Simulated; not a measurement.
# CHSi₂+ (singlet): correlated methods under varied settings

Aim: run CHSi₂+ (singlet) at one geometry under a spread of methods and options, and see what each costs and gives.

Method: the settings change from run to run; program: unnamed code, Gaussian basis.

16 further runs of the same task are left out: 8 that didn't finish, 8 set aside as unsound or not needed. Runs told in other sessions of the task aren't counted.

## 1. What is computed

The geometry is a PBE0/def2-TZVP stationary point (not a proven minimum) of the parent state, kept for this charge and spin.

4 atoms, charge 1, spin multiplicity 1.

Atoms are counted from 1 here; the program's logs count them from 0.

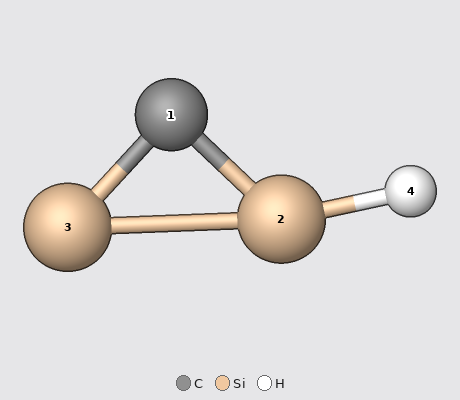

The geometry (carbon grey, silicon light orange, hydrogen white); atoms are numbered from 1 in the order of the file.

## 2. BCCD(T) on UHF/STO-3G

in.yaml

```yaml
crystal:
  periodic: [false, false, false]
  atoms:
    - {symbol: C, position_ang: [0.000000, -1.019685, -0.022090]}
    - {symbol: Si, position_ang: [0.000000, 0.224506, 1.173019]}
    - {symbol: Si, position_ang: [0.000000, 0.212592, -1.258864]}
    - {symbol: H, position_ang: [0.000000, -0.028750, 2.655246]}
basis:
  gaussian: {orbitals: STO-3G}
total_charge: 1
magnetization: {spin_polarized: true, initial_magnetization: 0}
correlation: {method: bccd_t, electrons: outside_noble_gas}
accuracy: high
scf: {lower_state_search: off}
```

On the command line:

```sh
$ dft run in.yaml --threads 1 --pin off --events-out ev --progress --plain --max-ram 2393MiB
```

Standard output (excerpt; [...] marks lines left out):

```text
Functional definition: HF
  name "HF"
  cite "Fock, Z. Phys. 61, 126 (1930) doi:10.1007/BF01340294"
  parent pbe
[...]
446 factors; integrals over basis functions are off by at most 5.1e-9 eV
[...]
mean field -16566.38728684 eV, -608.8035036907 hartree, gradient 6.4e-8 eV, S^2 0.000000; 0 other end points of the search recorded, 0 dependent functions left out
11 core orbitals not correlated: weight in the atoms' cores, before any rotation towards them, 0.999 or more for the frozen orbitals, at most 0.000 for the correlated occupied ones
reference -16566.38728684 eV, -608.8035036907 hartree; 6, 6 occupied and 7, 7 virtual orbitals, 446 factors
second order -4.83403154 eV of doubles, -0.00000000 eV of singles
cycle   1  -4.88616896 eV  change   -5.2e-2 eV  update   1.4e-1
[...]
cycle  28  -5.46651512 eV  change  -4.0e-10 eV  update   1.2e-9
perturbative correction -0.35325942 eV, -0.0129820442 hartree
Total energy: -16572.20706138 eV, -609.0173764604 hartree
Checks for a lower state left out: stability, starts, cluster_reference, orbital_swaps, neighbouring_geometries, increment
```

Wall time 0.48 s (1 thread of Arm Neoverse V2, shared host).

From the report: ⟨S²⟩ of the determinant 0.000 (pure singlet: 0.00); correlation -5.8198 eV; largest double amplitude 0.12.

## 3. HF/cc-pVDZ

in.yaml

```yaml
crystal:
  periodic: [false, false, false]
  atoms:
    - {symbol: C, position_ang: [0.000000, -1.019685, -0.022090]}
    - {symbol: Si, position_ang: [0.000000, 0.224506, 1.173019]}
    - {symbol: Si, position_ang: [0.000000, 0.212592, -1.258864]}
    - {symbol: H, position_ang: [0.000000, -0.028750, 2.655246]}
basis:
  gaussian: {orbitals: cc-pVDZ}
total_charge: 1
magnetization: {spin_polarized: false}
hamiltonian: {xc: hf}
output: {orbitals: {seedname: orbitals}}
```

The command is unchanged.

Standard output:

```text
Functional definition: HF
  name "HF"
  cite "Fock, Z. Phys. 61, 126 (1930) doi:10.1007/BF01340294"
  parent pbe
  exchange = exact_x
  correlation = 0
545 factors; integrals over basis functions are off by at most 1.1e-3 eV
mean field evaluation 1: about -16750.7969 eV, gradient 5.0e1 eV
mean field evaluation 2: about -16750.9096 eV, gradient 5.0e1 eV
mean field evaluation 4: about -16758.3712 eV, gradient 4.5e0 eV
mean field evaluation 8: about -16758.5455 eV, gradient 9.4e-1 eV
mean field evaluation 16: about -16732.4378 eV, gradient 4.3e1 eV
mean field evaluation 32: about -16742.0641 eV, gradient 4.7e1 eV
mean field evaluation 64: about -16754.8791 eV, gradient 1.3e1 eV
mean field -16758.57504972 eV, -615.8662737070 hartree, gradient 4.5e-5 eV, S^2 0.000000; 1 other end points of the search recorded, 0 dependent functions left out
reference -16758.57504972 eV, -615.8662737070 hartree; 17, 17 occupied and 38, 38 virtual orbitals, 545 factors
Total energy: -16758.57504972 eV, -615.8662737070 hartree
```

Wall time 0.51 s (1 thread of Arm Neoverse V2, shared host).

## 4. MRCISD+Q(relaxed)(4,4)/STO-3G

in.yaml, as its differences from that of step 3:

```diff
@@ -8,6 +8,4 @@
 basis:
-  gaussian: {orbitals: cc-pVDZ}
+  gaussian: {orbitals: STO-3G}
 total_charge: 1
-magnetization: {spin_polarized: false}
-hamiltonian: {xc: hf}
-output: {orbitals: {seedname: orbitals}}
+correlation: {method: fic_mrcisd_q_relaxed, electrons: outside_noble_gas, active_space: {window: {electrons: 4, orbitals: 4}}}
```

Same command.

Standard output (excerpt; [...] marks lines left out):

```text
Functional definition: HF
  name "HF"
  cite "Fock, Z. Phys. 61, 126 (1930) doi:10.1007/BF01340294"
  parent pbe
[...]
269 factors; integrals over basis functions are off by at most 3.7e-5 eV
[...]
mean field -16566.38733658 eV, -608.8035055188 hartree, gradient 1.8e-6 eV, S^2 0.000000; 2 other end points of the search recorded, 0 dependent functions left out; unrestricted orbitals would lower it
reference -16566.38733658 eV, -608.8035055188 hartree; 17, 17 occupied and 7, 7 virtual orbitals, 269 factors
state -16568.76565551 eV, -608.8909071274 hartree
contracted CI cycle   1: correlation 0.00000000 eV, 0.0000000000 hartree, residual 1.09e1 eV
contracted CI cycle   2: correlation -2.91212346 eV, -0.1070185631 hartree, residual 2.71e0 eV
contracted CI cycle   3: correlation -3.12850046 eV, -0.1149702713 hartree, residual 9.94e-1 eV
contracted CI cycle   4: correlation -3.15094308 eV, -0.1157950225 hartree, residual 5.73e-1 eV
contracted CI cycle   5: correlation -3.16034502 eV, -0.1161405374 hartree, residual 2.38e-1 eV
contracted CI cycle   6: correlation -3.16238831 eV, -0.1162156267 hartree, residual 1.21e-1 eV
contracted CI cycle   7: correlation -3.16287813 eV, -0.1162336275 hartree, residual 6.05e-2 eV
contracted CI cycle   8: correlation -3.16300750 eV, -0.1162383817 hartree, residual 4.12e-2 eV
contracted CI cycle   9: correlation -3.16307142 eV, -0.1162407307 hartree, residual 2.17e-2 eV
contracted CI cycle  10: correlation -3.16308795 eV, -0.1162413380 hartree, residual 9.56e-3 eV
contracted CI cycle  11: correlation -3.16309051 eV, -0.1162414322 hartree, residual 5.56e-3 eV
contracted CI cycle  12: correlation -3.16309126 eV, -0.1162414596 hartree, residual 2.83e-3 eV
contracted CI cycle  13: correlation -3.16309150 eV, -0.1162414688 hartree, residual 1.18e-3 eV
state -16568.76565551 eV, -608.8909071274 hartree; corrected -16572.25453551 eV, -609.0191211024 hartree
Total energy: -16572.25453551 eV, -609.0191211024 hartree
```

It took 0.57 s on 1 thread of Arm Neoverse V2, shared host.

From the report: 20 determinants; active occupations 1.89, 1.83, 0.17, 0.10.

## 5. HF/6-31G

in.yaml, as its differences from that of step 4:

```diff
@@ -8,4 +8,6 @@
 basis:
-  gaussian: {orbitals: STO-3G}
+  gaussian: {orbitals: 6-31G}
 total_charge: 1
-correlation: {method: fic_mrcisd_q_relaxed, electrons: outside_noble_gas, active_space: {window: {electrons: 4, orbitals: 4}}}
+magnetization: {spin_polarized: true, initial_magnetization: 0}
+hamiltonian: {xc: hf}
+output: {forces: true, orbitals: {seedname: orbitals}}
```

The command is unchanged.

Standard output (excerpt; [...] marks lines left out):

```text
Functional definition: HF
  name "HF"
  cite "Fock, Z. Phys. 61, 126 (1930) doi:10.1007/BF01340294"
  parent pbe
[...]
439 factors; integrals over basis functions are off by at most 1.9e-4 eV
[...]
mean field -16755.54915098 eV, -615.7550739793 hartree, gradient 5.3e-5 eV, S^2 0.865869; 6 other end points of the search recorded, 0 dependent functions left out
[...]
reference -16755.54915098 eV, -615.7550739793 hartree; 17, 17 occupied and 20, 20 virtual orbitals, 439 factors
Total energy: -16755.54915098 eV, -615.7550739793 hartree
Atom 0 at     0.000000    -1.019685    -0.022090 Å, force    -0.000000    -0.823833     0.012677 eV/Å
Atom 1 at     0.000000     0.224506     1.173019 Å, force     0.000000    -0.628891     4.105751 eV/Å
Atom 2 at     0.000000     0.212592    -1.258864 Å, force     0.000000     0.764128    -3.647473 eV/Å
Atom 3 at     0.000000    -0.028750     2.655246 Å, force     0.000000     0.688596    -0.470955 eV/Å
Dipole moment:    -0.000000     0.291436     0.151821 e Å
```

Run time: 1.3 s. Hardware: 1 thread of Arm Neoverse V2, shared host.

From the report: ⟨S²⟩ of the determinant 0.866 (pure singlet: 0.00). The determinant of HF (⟨S²⟩ 0.87) is far from a pure spin state, so its energy mixes those of several spin states; that is harmless only where they are near-degenerate.

## 6. CISD/cc-pVDZ

in.yaml, as its differences from that of step 5:

```diff
@@ -8,6 +8,6 @@
 basis:
-  gaussian: {orbitals: 6-31G}
+  gaussian: {orbitals: cc-pVDZ}
 total_charge: 1
-magnetization: {spin_polarized: true, initial_magnetization: 0}
-hamiltonian: {xc: hf}
-output: {forces: true, orbitals: {seedname: orbitals}}
+correlation: {active_space: {ras: {orbitals: [6, 0, 38], electrons: 12, max_holes: 2, max_particles: 2}, fixed_orbitals: true}}
+accuracy: high
+output: {forces: true}
```

Same command.

Standard output (excerpt; [...] marks lines left out):

```text
Functional definition: HF
  name "HF"
  cite "Fock, Z. Phys. 61, 126 (1930) doi:10.1007/BF01340294"
  parent pbe
[...]
1195 factors; integrals over basis functions are off by at most 3.5e-9 eV
[...]
mean field -16758.57513169 eV, -615.8662767195 hartree, gradient 3.0e-8 eV, S^2 0.000000; 2 other end points of the search recorded, 0 dependent functions left out
reference -16758.57513169 eV, -615.8662767195 hartree; 17, 17 occupied and 38, 38 virtual orbitals, 1195 factors
state -16766.05710652 eV, -616.1412342228 hartree
[...]
Total energy: -16766.05710652 eV, -616.1412342228 hartree
Atom 0 at     0.000000    -1.019685    -0.022090 Å, force    -0.000000     1.304010     1.204828 eV/Å
Atom 1 at     0.000000     0.224506     1.173019 Å, force    -0.000000    -2.803052     1.537719 eV/Å
Atom 2 at     0.000000     0.212592    -1.258864 Å, force     0.000000     0.531009    -2.529488 eV/Å
Atom 3 at     0.000000    -0.028750     2.655246 Å, force     0.000000     0.968033    -0.213059 eV/Å
Dipole moment:     0.000000     0.363861     0.425135 e Å
```

Wall time 4.1 s (1 thread of Arm Neoverse V2, shared host).

From the report: 38,785 determinants.

## 7. BCCD/def2-SVP

in.yaml

```yaml
crystal:
  periodic: [false, false, false]
  atoms:
    - {symbol: C, position_ang: [0.000000, -1.019685, -0.022090]}
    - {symbol: Si, position_ang: [0.000000, 0.224506, 1.173019]}
    - {symbol: Si, position_ang: [0.000000, 0.212592, -1.258864]}
    - {symbol: H, position_ang: [0.000000, -0.028750, 2.655246]}
basis:
  gaussian: {orbitals: def2-SVP}
total_charge: 1
magnetization: {spin_polarized: true, initial_magnetization: 0}
hamiltonian: {xc: {name: B3LYP}}
correlation: {method: bccd, electrons: outside_noble_gas}
accuracy: high
```

Same command.

Standard output (excerpt; [...] marks lines left out):

```text
Functional definition: B3LYP
  name "B3LYP"
  cite "Stephens, Devlin, Chabalowski & Frisch, J. Phys. Chem. 98, 11623 (1994) doi:10.1021/j100096a001"
  cite "Becke, Phys. Rev. A 38, 3098 (1988) doi:10.1103/PhysRevA.38.3098"
  cite "Lee, Yang & Parr, Phys. Rev. B 37, 785 (1988) doi:10.1103/PhysRevB.37.785"
  cite "Vosko, Wilk & Nusair, Can. J. Phys. 58, 1200 (1980) doi:10.1139/p80-159"
[...]
1063 factors; integrals over basis functions are off by at most 3.8e-9 eV
[...]
mean field -16790.69800617 eV, -617.0467705828 hartree, gradient 6.2e-8 eV, S^2 0.081243; 5 other end points of the search recorded, 0 dependent functions left out
11 core orbitals not correlated: weight in the atoms' cores, before any rotation towards them, 1.000 or more for the frozen orbitals, at most 0.000 for the correlated occupied ones
reference -16752.01552011 eV, -615.6252154400 hartree; 6, 6 occupied and 38, 38 virtual orbitals, 1063 factors
second order -8.41836785 eV of doubles, -0.32715651 eV of singles
cycle   1  -8.27505875 eV  change    4.6e-1 eV  update   1.3e-1
[...]
cycle  42  -8.87570925 eV  change   4.7e-10 eV  update  7.2e-10
WARN: the results are in doubt because among natural orbitals full CI differs from the method by -0.086 eV
Total energy: -16760.89122936 eV, -615.9513917389 hartree
In doubt: among natural orbitals full CI differs from the method by -0.086 eV
```

It took 20 s on 1 thread of Arm Neoverse V2, shared host.

From the report: ⟨S²⟩ of the determinant 0.081 (pure singlet: 0.00); correlation -8.8757 eV; largest double amplitude 0.09. Mind the lines of doubt at the end of the log.

## 8. All runs side by side

 † marks a result that the program doubts.

```tsv
level	correlated	functions	energy (eV)	time
BCCD(T) on UHF/STO-3G	outside noble gas	24	-16572.2071	0.48 s
HF/cc-pVDZ		55	-16758.5750	0.51 s
MRCISD+Q(relaxed)(4,4)/STO-3G	outside noble gas	24	-16572.2545	0.57 s
HF/6-31G		37	-16755.5492	1.3 s
CISD/cc-pVDZ	outside noble gas	55	-16766.0571	4.1 s
BCCD/def2-SVP (on B3LYP orbitals) †	outside noble gas	55	-16760.8912	20 s
```

## 9. What came out

| quantity | value |
| --- | --- |
| runs | 6 |
| quickest | BCCD(T) on UHF/STO-3G, 0.48 s |
| slowest | BCCD/def2-SVP (on B3LYP orbitals) †, 20 s |

**Reading.** Total energies in different bases, with other cores or another treatment of relativity can't be set against each other. BCCD/def2-SVP (on B3LYP orbitals) † took 41 times as long as BCCD(T) on UHF/STO-3G; the jobs differ in more than the method.
